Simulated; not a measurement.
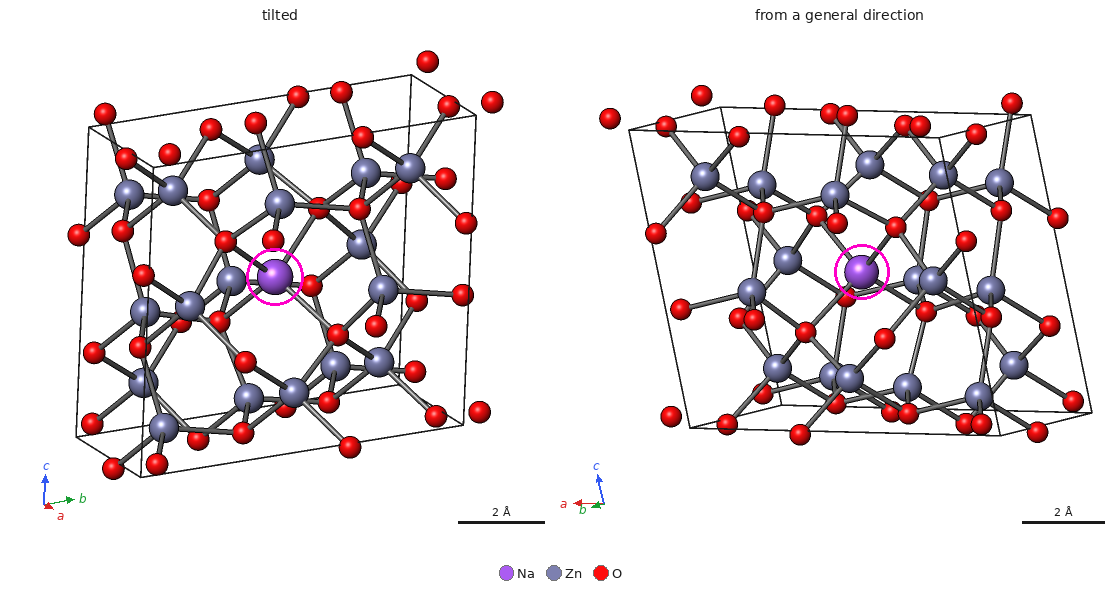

This ball-and-stick model is shown slightly off an axis and from a general direction. The parallelepiped is the supercell. The host is ZnO, in a cell of 36 sites, and the cell carries a charge of -1. A ring marks the defect's site.

Name the defect and give its surroundings.

Sodium on a zinc site (a substitutional impurity). It is bonded to four O in a tetrahedral arrangement at about 2.2 Å.

The atoms were relaxed in the host's cell with DFT PBEsol, scalar-relativistic, plane waves, PAW.

Timing: the PBEsol relaxation behind this (36 atoms in its input) took 31 s (wall time) on 8 threads of Arm Neoverse N1, with a peak memory of 1.2 GiB. The machine was shared with other jobs. The program was a development build.
